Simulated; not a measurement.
**C2H5BSi: geometry relaxation (part 1 of 2)**

C2H5BSi, computed with RKS PBE0-D4/def2-TZVP.

Figures and captions count atoms from 1; the log counts them from 0 in places.

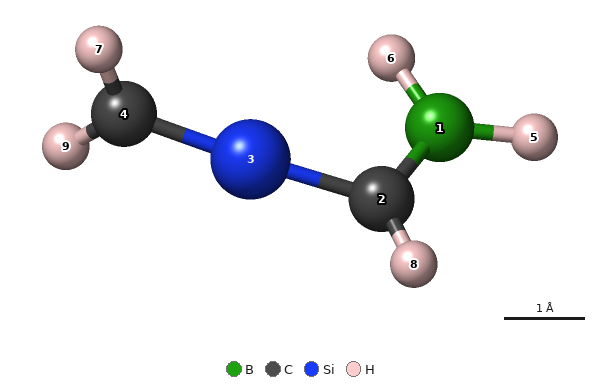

The structure as given in the input (ball-and-stick view, seen at a tilt; atoms are numbered from 1 in the order of the input).

### Input file
```yaml
crystal:
  periodic: [false, false, false]
  atoms:
    - {symbol: B, position_ang: [-0.286676, 1.958674, -0.767885]}
    - {symbol: C, position_ang: [0.331276, 0.647023, -1.204829]}
    - {symbol: Si, position_ang: [0.266388, -0.449774, 0.134750]}
    - {symbol: C, position_ang: [0.156019, -1.444506, 1.512656]}
    - {symbol: H, position_ang: [-0.342347, 2.916556, -1.521083]}
    - {symbol: H, position_ang: [-0.739695, 2.071312, 0.364369]}
    - {symbol: H, position_ang: [0.944474, -1.436252, 2.280751]}
    - {symbol: H, position_ang: [0.776656, 0.396463, -2.179533]}
    - {symbol: H, position_ang: [-0.722421, -2.087525, 1.675798]}
basis:
  gaussian: {orbitals: def2-TZVP}
hamiltonian: {xc: pbe0, dispersion: d4}
relax: {f_tol: 0.005, max_steps: 200}
```

Machine: 2 threads of Arm Neoverse V2, 95 GiB of memory available, shared host.

Run as:
```bash
dft run in.yaml --threads 2 --pin off --events-out ev --progress --plain --max-ram 4352MiB
```

### Log
```
Functional definition: PBE0
  name "PBE0"
  cite "Adamo & Barone, J. Chem. Phys. 110, 6158 (1999) doi:10.1063/1.478522"
  cite "Perdew, Burke & Ernzerhof, Phys. Rev. Lett. 77, 3865 (1996) doi:10.1103/PhysRevLett.77.3865"
  parent pbe
  parameter a = 0.25
  parameter kappa = 0.804
  parameter beta = 0.06672455060314922
  exchange = (1 - a)*pbe_x(kappa = kappa, mu = beta*pi^2/3) + a*exact_x
  correlation = pbe_c(beta = beta)
1017 factors; their error is unknown
mean field evaluation 1: about -10686.7028 eV, gradient 7.3e1 eV
mean field evaluation 2: about -10670.4276 eV, gradient 9.8e1 eV
mean field evaluation 4: about -10700.0484 eV, gradient 6.2e0 eV
mean field evaluation 8: about -10700.1591 eV, gradient 2.0e-1 eV
mean field evaluation 16: about -10700.1855 eV, gradient 1.4e-4 eV
mean field -10700.18546113 eV, -393.2245628503 hartree, gradient 2.8e-5 eV, S^2 0.000000; 0 other end points of the search recorded, 0 dependent functions left out
the calculation of the forces begins
reference -10700.18549338 eV, -393.2245640355 hartree; 18, 18 occupied and 142, 142 virtual orbitals, 1017 factors
relax step   1: F+E_penalty+E_count = -10700.33469673 eV  Δ(F+E_penalty+E_count) = +0.000e0 eV  max|allowed force component| = 5.490e-1 eV/Å  Δτ_max = 0.0000 Å  (29 SCF iters, accepted)
these checks for a lower state are left out or cut short: starts, cluster_reference, orbital_swaps, neighbouring_geometries, increment
1017 factors; their error is unknown
mean field -10700.22275127 eV, -393.2259332376 hartree, gradient 6.8e-6 eV, S^2 0.000000; 0 other end points of the search recorded, 0 dependent functions left out
[... from here on the field's lines of each further geometry are left out, up to the last ...]
relax step   2: F+E_penalty+E_count = -10700.37270081 eV  Δ(F+E_penalty+E_count) = -3.800e-2 eV  max|allowed force component| = 2.178e-1 eV/Å  Δτ_max = 0.0463 Å  (33 SCF iters, accepted)
relax step   3: F+E_penalty+E_count = -10700.35148345 eV  Δ(F+E_penalty+E_count) = +2.122e-2 eV  max|allowed force component| = 7.315e-1 eV/Å  Δτ_max = 0.1032 Å  (32 SCF iters, rejected (line search))
relax step   4: F+E_penalty+E_count = -10700.38176842 eV  Δ(F+E_penalty+E_count) = -9.068e-3 eV  max|allowed force component| = 2.388e-1 eV/Å  Δτ_max = 0.0516 Å  (32 SCF iters, accepted)
relax step   5: F+E_penalty+E_count = -10700.38495967 eV  Δ(F+E_penalty+E_count) = -3.191e-3 eV  max|allowed force component| = 8.183e-2 eV/Å  Δτ_max = 0.0357 Å  (33 SCF iters, accepted)
relax step   6: F+E_penalty+E_count = -10700.38599660 eV  Δ(F+E_penalty+E_count) = -1.037e-3 eV  max|allowed force component| = 6.108e-2 eV/Å  Δτ_max = 0.0254 Å  (32 SCF iters, accepted)
relax step   7: F+E_penalty+E_count = -10700.38700594 eV  Δ(F+E_penalty+E_count) = -1.009e-3 eV  max|allowed force component| = 7.576e-2 eV/Å  Δτ_max = 0.0532 Å  (32 SCF iters, accepted)
relax step   8: F+E_penalty+E_count = -10700.38710564 eV  Δ(F+E_penalty+E_count) = -9.970e-5 eV  max|allowed force component| = 9.154e-2 eV/Å  Δτ_max = 0.0300 Å  (32 SCF iters, accepted)
relax step   9: F+E_penalty+E_count = -10700.38758329 eV  Δ(F+E_penalty+E_count) = -4.776e-4 eV  max|allowed force component| = 4.383e-2 eV/Å  Δτ_max = 0.0133 Å  (33 SCF iters, accepted)
relax step  10: F+E_penalty+E_count = -10700.38805056 eV  Δ(F+E_penalty+E_count) = -4.673e-4 eV  max|allowed force component| = 1.783e-2 eV/Å  Δτ_max = 0.0157 Å  (32 SCF iters, accepted)
relax step  11: F+E_penalty+E_count = -10700.38840960 eV  Δ(F+E_penalty+E_count) = -3.590e-4 eV  max|allowed force component| = 2.898e-2 eV/Å  Δτ_max = 0.0338 Å  (32 SCF iters, accepted)
relax step  12: F+E_penalty+E_count = -10700.38920371 eV  Δ(F+E_penalty+E_count) = -7.941e-4 eV  max|allowed force component| = 6.343e-2 eV/Å  Δτ_max = 0.0710 Å  (31 SCF iters, accepted)
relax step  13: F+E_penalty+E_count = -10700.39008076 eV  Δ(F+E_penalty+E_count) = -8.771e-4 eV  max|allowed force component| = 4.802e-2 eV/Å  Δτ_max = 0.0269 Å  (32 SCF iters, accepted)
relax step  14: F+E_penalty+E_count = -10700.39028161 eV  Δ(F+E_penalty+E_count) = -2.009e-4 eV  max|allowed force component| = 3.074e-1 eV/Å  Δτ_max = 0.1953 Å  (38 SCF iters, accepted)
relax step  15: F+E_penalty+E_count = -10700.39355107 eV  Δ(F+E_penalty+E_count) = -3.269e-3 eV  max|allowed force component| = 1.837e-1 eV/Å  Δτ_max = 0.0594 Å  (33 SCF iters, accepted)
relax step  16: F+E_penalty+E_count = -10700.39517496 eV  Δ(F+E_penalty+E_count) = -1.624e-3 eV  max|allowed force component| = 4.865e-2 eV/Å  Δτ_max = 0.0173 Å  (33 SCF iters, accepted)
relax step  17: F+E_penalty+E_count = -10700.40651696 eV  Δ(F+E_penalty+E_count) = -1.134e-2 eV  max|allowed force component| = 1.491e-1 eV/Å  Δτ_max = 0.1342 Å  (32 SCF iters, accepted)
relax step  18: F+E_penalty+E_count = -10700.44661098 eV  Δ(F+E_penalty+E_count) = -4.009e-2 eV  max|allowed force component| = 3.951e-1 eV/Å  Δτ_max = 0.2000 Å  (38 SCF iters, accepted)
relax step  19: F+E_penalty+E_count = -10700.53084342 eV  Δ(F+E_penalty+E_count) = -8.423e-2 eV  max|allowed force component| = 3.862e-1 eV/Å  Δτ_max = 0.1957 Å  (37 SCF iters, accepted)
relax step  20: F+E_penalty+E_count = -10700.60187922 eV  Δ(F+E_penalty+E_count) = -7.104e-2 eV  max|allowed force component| = 9.129e-1 eV/Å  Δτ_max = 0.1953 Å  (37 SCF iters, accepted)
relax step  21: F+E_penalty+E_count = -10700.65863826 eV  Δ(F+E_penalty+E_count) = -5.676e-2 eV  max|allowed force component| = 1.244e0 eV/Å  Δτ_max = 0.1995 Å  (31 SCF iters, accepted)
relax step  22: F+E_penalty+E_count = -10700.74354869 eV  Δ(F+E_penalty+E_count) = -8.491e-2 eV  max|allowed force component| = 5.597e-1 eV/Å  Δτ_max = 0.1997 Å  (32 SCF iters, accepted)
relax step  23: F+E_penalty+E_count = -10700.76660276 eV  Δ(F+E_penalty+E_count) = -2.305e-2 eV  max|allowed force component| = 6.267e-1 eV/Å  Δτ_max = 0.1946 Å  (30 SCF iters, accepted)
relax step  24: F+E_penalty+E_count = -10700.75492260 eV  Δ(F+E_penalty+E_count) = +1.168e-2 eV  max|allowed force component| = 7.054e-1 eV/Å  Δτ_max = 0.1276 Å  (33 SCF iters, rejected (line search))
relax step  25: F+E_penalty+E_count = -10700.79318605 eV  Δ(F+E_penalty+E_count) = -2.658e-2 eV  max|allowed force component| = 2.009e-1 eV/Å  Δτ_max = 0.0634 Å  (33 SCF iters, accepted)
relax step  26: F+E_penalty+E_count = -10700.79584107 eV  Δ(F+E_penalty+E_count) = -2.655e-3 eV  max|allowed force component| = 4.637e-2 eV/Å  Δτ_max = 0.0268 Å  (33 SCF iters, accepted)
relax step  27: F+E_penalty+E_count = -10700.79582825 eV  Δ(F+E_penalty+E_count) = +1.282e-5 eV  max|allowed force component| = 7.549e-2 eV/Å  Δτ_max = 0.0190 Å  (34 SCF iters, rejected (line search))
relax step  28: F+E_penalty+E_count = -10700.79621740 eV  Δ(F+E_penalty+E_count) = -3.763e-4 eV  max|allowed force component| = 1.502e-2 eV/Å  Δτ_max = 0.0092 Å  (35 SCF iters, accepted)
relax step  29: F+E_penalty+E_count = -10700.79625917 eV  Δ(F+E_penalty+E_count) = -4.177e-5 eV  max|allowed force component| = 6.178e-3 eV/Å  Δτ_max = 0.0046 Å  (35 SCF iters, accepted)
the calculation of the forces begins
reference -10700.65385343 eV, -393.2417759500 hartree; 18, 18 occupied and 142, 142 virtual orbitals, 1017 factors
relax step  30: F+E_penalty+E_count = -10700.79626116 eV  Δ(F+E_penalty+E_count) = -1.988e-6 eV  max|allowed force component| = 1.810e-3 eV/Å  Δτ_max = 0.0007 Å  (23 SCF iters, accepted)
```

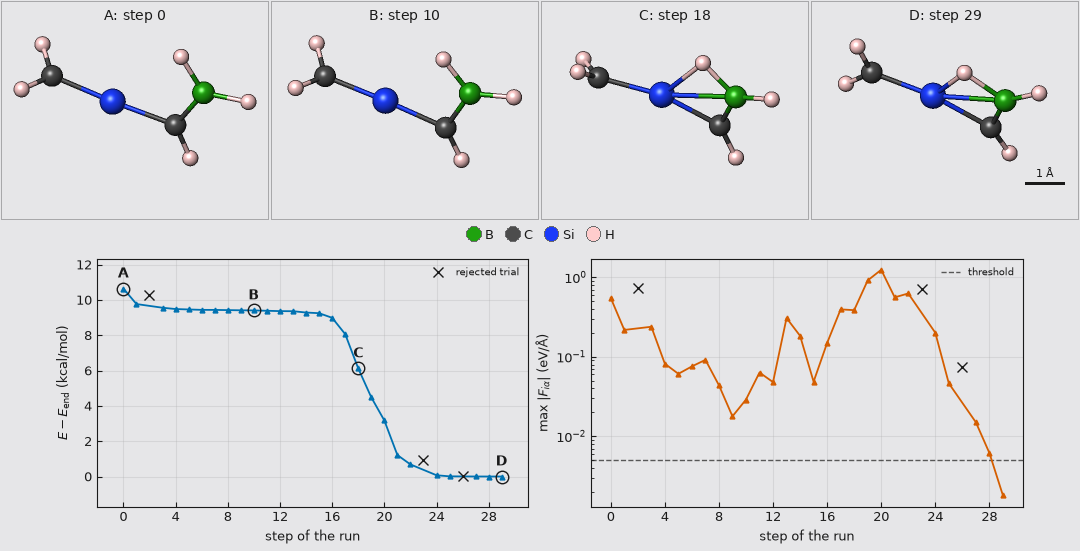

Frames of the relaxation (ball-and-stick view, seen at a tilt) above the curves, on which the letters mark them (the first geometry is step 0 here and step 1 in the log).

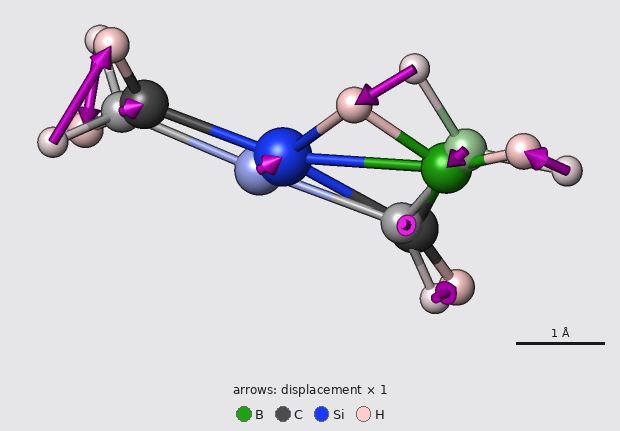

Start (faint) and end (solid) with the displacements as pink arrows, at true length (ball-and-stick view, seen at a tilt). The two geometries are laid on each other by the best rigid fit. After 29 geometry steps the energy has fallen by 10.6 kcal/mol. Largest force component: 0.55 eV/Å at the start, 0.0018 eV/Å at the end. The line search rejected the trial steps at points 2, 23, 26 (counted from 0) and went back. The largest move after the best rigid fit is that of H7, 1.31 Å. By element the largest moves are H 1.31 Å, Si 0.35 Å, C 0.33 Å, B 0.32 Å. Among the contacts that change: Si3–H6 2.724 → 1.659 Å, B1–Si3 2.631 → 2.066 Å, B1–H6 1.225 → 1.343 Å, B1–C2 1.514 → 1.444 Å. New bonds form: Si3–H6 (2.72 → 1.66 Å). Among the angles that change: B1–C2–Si3 108.1° → 80.6°, C2–B1–H5 121.4° → 144.6°, Si3–C2–H8 123.8° → 143.4°. (Atoms are counted from 1 in the order of the input.)

```
1017 factors; their error is unknown
mean field -10700.65382210 eV, -393.2417747985 hartree, gradient 2.2e-5 eV, S^2 0.000000; 1 other end points of the search recorded, 0 dependent functions left out
the calculation of the forces begins
reference -10700.65385343 eV, -393.2417759500 hartree; 18, 18 occupied and 142, 142 virtual orbitals, 1017 factors
Total energy: -10700.79629250 eV, -393.2470104890 hartree
Atom 0 at    -0.025793     1.726950    -0.764986 Å, force     0.000139    -0.000749    -0.001392 eV/Å
Atom 1 at     0.201482     0.501803    -1.495244 Å, force     0.000155    -0.001128     0.001140 eV/Å
Atom 2 at     0.082137    -0.141903     0.109040 Å, force     0.000006     0.001810    -0.001347 eV/Å
Atom 3 at     0.032710    -1.140602     1.469558 Å, force    -0.000158    -0.000822     0.000783 eV/Å
Atom 4 at    -0.147890     2.903798    -0.864339 Å, force     0.000012     0.000101     0.000132 eV/Å
Atom 5 at    -0.150438     1.442723     0.541455 Å, force     0.000093    -0.000561     0.000010 eV/Å
Atom 6 at    -0.131731    -0.742749     2.461101 Å, force     0.000108    -0.000029    -0.000794 eV/Å
Atom 7 at     0.356025     0.231121    -2.524153 Å, force    -0.000386     0.001107     0.001292 eV/Å
Atom 8 at     0.167172    -2.209170     1.362561 Å, force     0.000031     0.000272     0.000176 eV/Å
Dipole moment:     0.001291     0.097686    -0.103845 e Å
```

### Trajectory as extended XYZ (Å, eV, eV/Å), 30 frames, from step=1 to step=30
```
9
Properties=species:S:1:pos:R:3:forces:R:3 step=1 energy=-10700.33470
B    -0.2867    1.9587   -0.7679    0.0033   0.0416  -0.0415
C     0.3313    0.6470   -1.2048    0.0492  -0.2366   0.1456
Si    0.2664   -0.4498    0.1348   -0.0406   0.0604   0.0768
C     0.1560   -1.4445    1.5127   -0.0024   0.0810  -0.0976
H    -0.3423    2.9166   -1.5211    0.0150  -0.3676   0.2999
H    -0.7397    2.0713    0.3644    0.1711  -0.0733  -0.4008
H     0.9445   -1.4363    2.2808   -0.4390  -0.0063  -0.4375
H     0.7767    0.3965   -2.1795   -0.2503   0.1388   0.5490
H    -0.7224   -2.0875    1.6758    0.4938   0.3620  -0.0940
9
Properties=species:S:1:pos:R:3:forces:R:3 step=2 energy=-10700.37270
B    -0.2877    1.9514   -0.7703    0.0351   0.0007  -0.0101
C     0.3334    0.6471   -1.1908    0.0019  -0.1595   0.1744
Si    0.2582   -0.4303    0.1474   -0.0102   0.0330  -0.0095
C     0.1398   -1.4099    1.5203    0.1229  -0.0136  -0.1565
H    -0.3444    2.8962   -1.5151   -0.0124  -0.1062   0.0905
H    -0.7360    2.0592    0.3486    0.0364  -0.0084  -0.0993
H     0.9544   -1.4606    2.2426   -0.2178   0.0601  -0.1336
H     0.7773    0.3913   -2.1494   -0.0741   0.0459   0.1388
H    -0.7113   -2.0725    1.6619    0.1183   0.1481   0.0054
9
Properties=species:S:1:pos:R:3:forces:R:3 step=3 energy=-10700.35148 accepted=F
B    -0.2807    1.9268   -0.7492    0.0029  -0.0892   0.0427
C     0.3407    0.6426   -1.1938    0.0624  -0.1867  -0.0099
Si    0.2815   -0.4536    0.1096   -0.1007   0.1776   0.0792
C     0.1838   -1.4637    1.4440   -0.0090  -0.0019   0.7315
H    -0.3557    2.8691   -1.4687   -0.0178   0.1967  -0.1484
H    -0.7174    2.0077    0.3602   -0.0836   0.0452   0.2278
H     0.9077   -1.3752    2.2642   -0.2037  -0.1203  -0.4326
H     0.7646    0.4083   -2.1512    0.1371  -0.0107  -0.3356
H    -0.7407   -1.9900    1.6799    0.2123  -0.0106  -0.1547
9
Properties=species:S:1:pos:R:3:forces:R:3 step=4 energy=-10700.38177
B    -0.2768    1.9193   -0.7556   -0.1115   0.2388   0.0464
C     0.3468    0.6328   -1.1993    0.0238  -0.0242  -0.0364
Si    0.2641   -0.4267    0.1308   -0.0247  -0.0421   0.1323
C     0.1519   -1.4140    1.4857    0.0312  -0.0410   0.0763
H    -0.3644    2.8753   -1.4746    0.0308  -0.0351  -0.0439
H    -0.7214    2.0370    0.3625    0.0593  -0.1322  -0.0226
H     0.9273   -1.4167    2.2440   -0.0343   0.0133  -0.0550
H     0.7776    0.3950   -2.1603    0.0221   0.0099  -0.0780
H    -0.7214   -2.0299    1.6617    0.0032   0.0125  -0.0192
9
Properties=species:S:1:pos:R:3:forces:R:3 step=5 energy=-10700.38496
B    -0.2767    1.9191   -0.7562   -0.0340   0.0818   0.0425
C     0.3476    0.6334   -1.2035    0.0300  -0.0366  -0.0807
Si    0.2621   -0.4216    0.1322   -0.0189   0.0329   0.0299
C     0.1509   -1.4100    1.4846    0.0082  -0.0522   0.0804
H    -0.3663    2.8782   -1.4684    0.0086  -0.0047  -0.0286
H    -0.7067    2.0048    0.3672   -0.0084  -0.0250   0.0345
H     0.9196   -1.4021    2.2479   -0.0022   0.0028  -0.0210
H     0.7749    0.3972   -2.1673    0.0224  -0.0032  -0.0452
H    -0.7216   -2.0270    1.6585   -0.0057   0.0042  -0.0119
9
Properties=species:S:1:pos:R:3:forces:R:3 step=6 energy=-10700.38600
B    -0.2757    1.9092   -0.7509   -0.0103   0.0611  -0.0087
C     0.3516    0.6302   -1.2144    0.0199  -0.0352  -0.0245
Si    0.2606   -0.4141    0.1296   -0.0149   0.0288   0.0111
C     0.1492   -1.4027    1.4824    0.0109  -0.0398   0.0574
H    -0.3695    2.8746   -1.4533   -0.0010   0.0125  -0.0194
H    -0.7039    1.9807    0.3751   -0.0035  -0.0312   0.0323
H     0.9183   -1.3930    2.2447   -0.0011   0.0020  -0.0076
H     0.7812    0.3984   -2.1783    0.0095   0.0054  -0.0353
H    -0.7280   -2.0114    1.6600   -0.0095  -0.0036  -0.0054
9
Properties=species:S:1:pos:R:3:forces:R:3 step=7 energy=-10700.38701
B    -0.2704    1.8951   -0.7431    0.0187  -0.0329  -0.0758
C     0.3594    0.6253   -1.2332   -0.0053  -0.0229   0.0384
Si    0.2578   -0.3998    0.1264   -0.0095   0.0425  -0.0364
C     0.1460   -1.3900    1.4792    0.0106  -0.0214   0.0179
H    -0.3769    2.8725   -1.4271   -0.0085   0.0233   0.0171
H    -0.6916    1.9310    0.3895    0.0025   0.0000   0.0183
H     0.9095   -1.3686    2.2464    0.0004  -0.0046   0.0071
H     0.7853    0.3990   -2.2009   -0.0035   0.0174   0.0099
H    -0.7354   -1.9926    1.6576   -0.0053  -0.0014   0.0035
9
Properties=species:S:1:pos:R:3:forces:R:3 step=8 energy=-10700.38711
B    -0.2746    1.8835   -0.7437    0.0915  -0.0319  -0.0425
C     0.3619    0.6207   -1.2440   -0.0052   0.0030   0.0347
Si    0.2551   -0.3929    0.1235   -0.0116   0.0420  -0.0290
C     0.1460   -1.3859    1.4754   -0.0057  -0.0049  -0.0047
H    -0.3826    2.8740   -1.4092   -0.0277   0.0005   0.0141
H    -0.6829    1.9031    0.3960   -0.0247  -0.0005  -0.0039
H     0.9081   -1.3605    2.2433    0.0113  -0.0033   0.0173
H     0.7965    0.4028   -2.2099   -0.0271   0.0064   0.0147
H    -0.7439   -1.9728    1.6637   -0.0009  -0.0113  -0.0009
```

The PBE0-D4/def2-TZVP run behind this (9 atoms in its input) needed 88 s on 2 threads of Arm Neoverse V2. The machine was shared with other jobs. The program was a development build.
